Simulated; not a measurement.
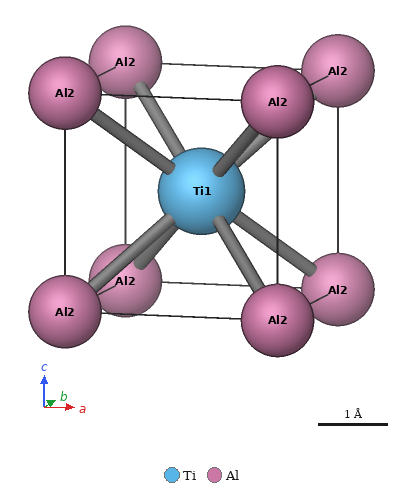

Figure 1. The structure (ball-and-stick view of the cell of the calculation, seen slightly off an axis; atoms are numbered from 1 in the order of the input). Near neighbours in the crystal (not all of them lie inside the picture): Ti has 8 Al at 2.78 Å; Al has 8 Ti at 2.78 Å.

## Single-point calculation of TiAl

The run: single-point calculation of TiAl (Pm-3m, 2 atoms in the cell). Method and program: DFT PBE, scalar-relativistic, plane waves, PAW, no spin polarisation.

The structure derives from an entry of the Crystallography Open Database. Figures and captions count atoms from 1; the log counts them from 0 in places.

Log
```
Engine: dft, x86_64-unknown-linux-gnu
Pseudopotentials: kind: paw
Pseudopotential: Ti, paw, valence charge 12, recommended cutoff 420 eV (normal), Ti.paw
Pseudopotential: Al, paw, valence charge 3, recommended cutoff 420 eV (normal), Al.paw
Functional definition: PBE
  parameter kappa = 0.804
  parameter beta = 0.06672455060314922
  exchange = pbe_x(kappa = kappa, mu = beta*pi^2/3)
  correlation = pbe_c(beta = beta)
Crystal: 2 atoms, lattice volume = 32.987 Å³
Basis set: ecut = 500 eV, 847 PW (Γ), exchange–correlation on 48×48×48 points (8 copies of the dense FFT grid, shifted against one another)
Bands: 12, of which v1, the nominal top of the filled ones, is band 8 counted from 1 (7 counted from 0)
Symmetry: 48 space group operations
Space group: Pm-3m (ITA 221), of the structure as read, at distance tolerance 3.2e-5 Å
k-points: 84 of 1728
Non-local potential: Ti, projectors of the file, l = 0: 3, l = 1: 2, l = 2: 3, l = 3: 1
Non-local potential: Al, projectors of the file, l = 0: 2, l = 1: 2, l = 2: 1
PAW form: soft (Blöchl's): semilocal exchange-correlation on the pseudo side does not see the compensation charge
PAW one-centre angular grid: Ti, 590 points (default); XC on 64 Gauss nodes
PAW one-centre angular grid: Al, 110 points (default); XC on 64 Gauss nodes
Initial density: superposition of atomic densities (neutral atoms: chi_scale 0, normalization atom), corrected by the library's trained network
Initial wavefunctions: pseudopotential atomic-orbital guess
Functional: x = pbe(κ = 0.804, μ = 0.2195149727645171), c = pbe(β = 0.06672455060314922)
SCF iter   1: F=—  HF=-3037.699348 eV  |F-HF|=—  |Δ(HF+E_count)|=         —  Δρ=7.06e-3  dr2=2.04e-2  ethr=1.77e-3  ⟨swp⟩=5.0  Hψ=5123  notcnv=0
preconditioner: auto → none  [metal: Δε(μ)=0.010 eV  Ē_g=5.166 eV  σ=0.050 eV  W_gap=0.11  n_scr=6 (ndim 8)  ℏωp=17.1 eV  f_vac=0.000  D(μ)=2.60/eV (n_scr^D=26)  sad-step TF]
SCF iter   2: F=—  HF=-3037.697198 eV  |F-HF|=—  |Δ(HF+E_count)|=   2.15e-3  Δρ=4.50e-3  dr2=9.91e-3  ethr=1.36e-4  ⟨swp⟩=1.0  Hψ=1680  notcnv=0
SCF iter   3: F=—  HF=-3037.695009 eV  |F-HF|=—  |Δ(HF+E_count)|=   2.19e-3  Δρ=4.89e-4  dr2=1.94e-5  ethr=6.61e-5  ⟨swp⟩=2.1  Hψ=1500  notcnv=0  defer=2
SCF iter   4: F=—  HF=-3037.694934 eV  |F-HF|=—  |Δ(HF+E_count)|=   7.50e-5  Δρ=1.11e-4  dr2=3.36e-6  ethr=1.29e-7  ⟨swp⟩=2.8  Hψ=1600  notcnv=0  defer=2
iter 5 did not close the SCF: its close was put off for the readings that it lacked (scf_convergence_deferred on its scf_iter line)
SCF iter   5: F=-3037.694933 eV  HF=-3037.694933 eV  |F-HF|=3.45e-9  |Δ(HF+E_count)|=   9.12e-7  Δρ=8.90e-6  dr2=1.26e-8  ethr=2.24e-8  ⟨swp⟩=3.0  Hψ=1599  notcnv=0  defer=2
SCF iter   6: F=-3037.694933 eV  HF=-3037.694933 eV  |F-HF|=1.90e-10  |Δ(HF+E_count)|=   9.00e-9  Δρ=1.14e-6  dr2=1.08e-10  ethr=8.42e-11  ⟨swp⟩=2.9  Hψ=3346  notcnv=0
SCF 1 converged in 6 iterations: F = -3037.694933 eV  dr2 = 1.08e-10
  greatest PAW one-centre occupation: 0.999 electrons in one spin orbital (limit 2), on the Ti atom at site 0 (counted from 0), in its partial waves of l = 0
SCF converged after 6 iterations
Free energy (F): -3037.694933 eV
Harris-Foulkes:  -3037.694933 eV  (|F-HF|=1.90e-10)
Internal energy: -3037.691711 eV  (E = F + TS)
E sigma→0 (E₀):  -3037.693322 eV
Entropy (-TS):   -0.003222 eV (-1.611 meV/atom)
Fermi energy:    11.107182 eV
--- Per-component energies (eV) ---
  E_band       = -167.770311
  E_kinetic    = 295.507325
  E_local      = -1034.568881  (includes V_loc(G=0)·N_el)
  E_nonlocal   = 19.170994
  E_hartree    = 439.216451
  E_xc         = -137.383540
  E_vxc        = -151.132592  (∫ρ·V_xc dr)
  E_paw        = -1515.459233  (= ΣΔE_a)
  E_vpaw       = -175.180226  (= ΣTr[D̂ρ^β])
  E_aug_tail   = 0.000094  (compensation charges beyond the density's cutoff)
  E_ewald      = -1104.174922
  E_smearing   = -0.003222  (= −TS)
  E_closure    = -0.000000  (closes the sum)
  Σ components = -3037.694933   (vs F -3037.694933, Δ=0.00e0)
--- Forces (eV/Å), atoms counted from 1 ---
  atom   1  Ti    -0.00000000     0.00000000     0.00000000
  atom   2  Al    -0.00000000    -0.00000000    -0.00000000
  max |Σ_I F_I| component: 4.13e-30 eV/Å
--- Stress (GPa, compression-positive) ---
       -2.102011       0.000000       0.000000
        0.000000      -2.102011       0.000000
        0.000000      -0.000000      -2.102011
  P = ⅓ Tr σ = -2.1020 GPa (-21.020 kbar)
--- Band table (eV; the first three rows and the last of 84) ---
  k-point 0: bands = ["-45.8247", "-22.0345", "-22.0345", "-22.0345", "1.9484", "9.7212", "9.7212", "12.8511", "12.8511", "12.8511", "15.3925", "15.3925"]
  k-point 1: bands = ["-45.8238", "-22.0450", "-22.0336", "-22.0336", "2.0568", "9.6614", "9.7694", "12.6674", "12.6674", "12.8638", "14.9390", "15.6567"]
  k-point 2: bands = ["-45.8214", "-22.0736", "-22.0311", "-22.0311", "2.3778", "9.3967", "9.9061", "12.2736", "12.2736", "12.8988", "14.1750", "16.2965"]
  k-point 83: bands = ["-45.7864", "-22.1491", "-22.1491", "-22.1491", "8.0941", "8.0941", "8.0941", "11.5822", "13.7974", "13.7974", "13.9397", "13.9397"]
--- Bader charges: 2 sites ---
  site symbol  charge [e]  shift [e]
     0     Ti      0.6324     0.0013
     1     Al     -0.6324     0.0013
  estimated error of the sums over rays = 4.5e-4 e
```

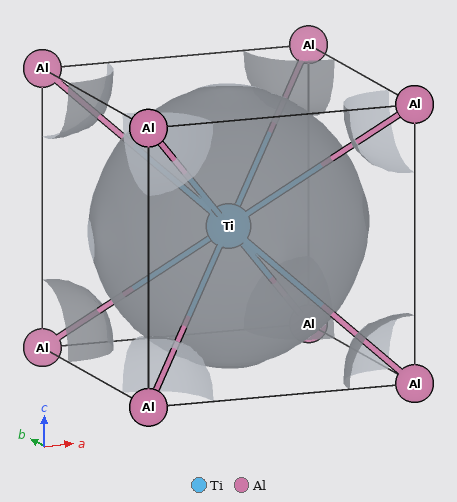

Figure 2. Isosurface of the ELF at 0.45 (grey), seen slightly off an axis. Core shells and regions of very low density are left out. Sticks mark near contacts. The outline is the cell set on symmetry axes. Profiles from the grid: Ti–Al (2.78 Å): the ELF is about 0.25 at the midpoint (no shared electron pair). In a PAW calculation such maps are meaningful between the atoms, not at the nuclei.

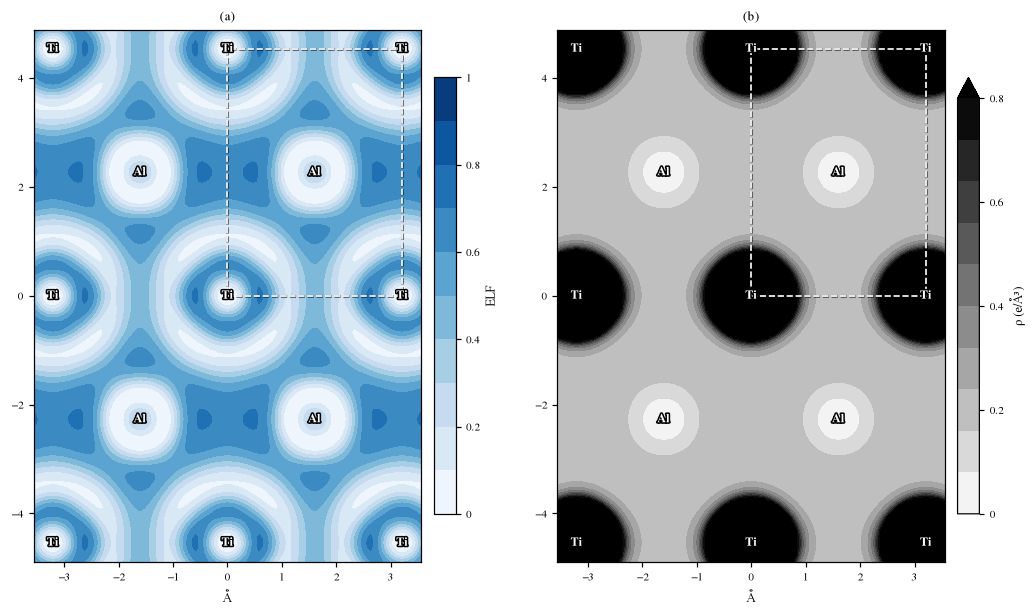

Figure 3. (a) ELF; (b) valence electron density on the (110) plane of the conventional cell. The plane passes through Ti and Al nuclei. Ti–Al (2.78 Å): ρ at the midpoint is about 0.19 e/Å³; the ELF is about 0.25 at the midpoint; no localised pair between them. Away from the nuclei the density in this plane falls to 0.18 e/Å³ at its lowest. The strong features right at Ti lie inside the PAW spheres (semicore, d or f shells) and say nothing about bonding.

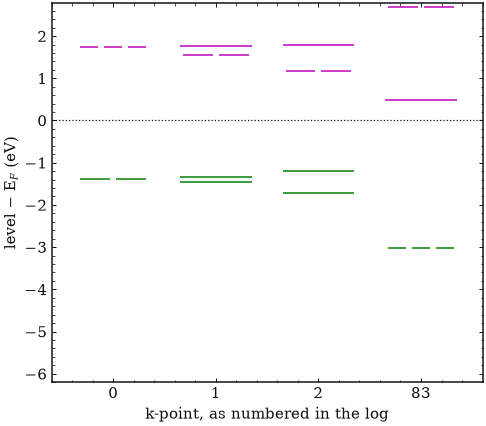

Figure 4. Kohn–Sham levels near the Fermi level (dotted) at the few k-points that the log prints; levels within 0.02 eV of each other stand side by side. The system is metallic on the full mesh.

This output came from the following input.

Input
```yaml
crystal:
  lattice:
    - [3.2071035618, 0.0, 0.0]
    - [0.0, 3.2071035618, 0.0]
    - [0.0, 0.0, 3.2071035618]
  atoms:
    - { symbol: Ti, position: [0.5, 0.5, 0.5] }
    - { symbol: Al, position: [0.0, 0.0, 0.0] }
basis:
  ecutwfc: 500
  fft_grid_basis: typed
kpoints:
  mp_grid: { grid: [12, 12, 12] }
hamiltonian:
  xc: pbe
scf:
  occupations: { method: gaussian, width: 0.05 }
output:
  forces: true
  stress: true
  eigenvalues: true
  bader: true
  write_density: true
  volumetric_format: npy
  elf: true
```

Run as:
```bash
dft run input.yaml --threads 2 --pin off --max-ram 4096MiB --backend cpu --events-out ev --progress --plain --runs-dir out
```

Summary

| quantity | value |
| --- | --- |
| outcome | converged |
| space group (tolerance 0.01 Å) | Pm-3m (221) |
| electrons treated | 15 |
| free energy | −3037.6949 eV |
| Fermi energy | 11.107 eV |
| gap on the k-point mesh | none (metallic) |
| pressure | −2.10 GPa |
| largest force (length of the vector) | under 0.001 eV/Å |
| hardware | 2 threads of Intel Xeon @ 2.50GHz (Skylake/Cascade Lake), 32 GiB of memory available, shared host |
| wall time | 9.3 s (CPU time 18 s) |
| peak memory | 0.41 GiB |
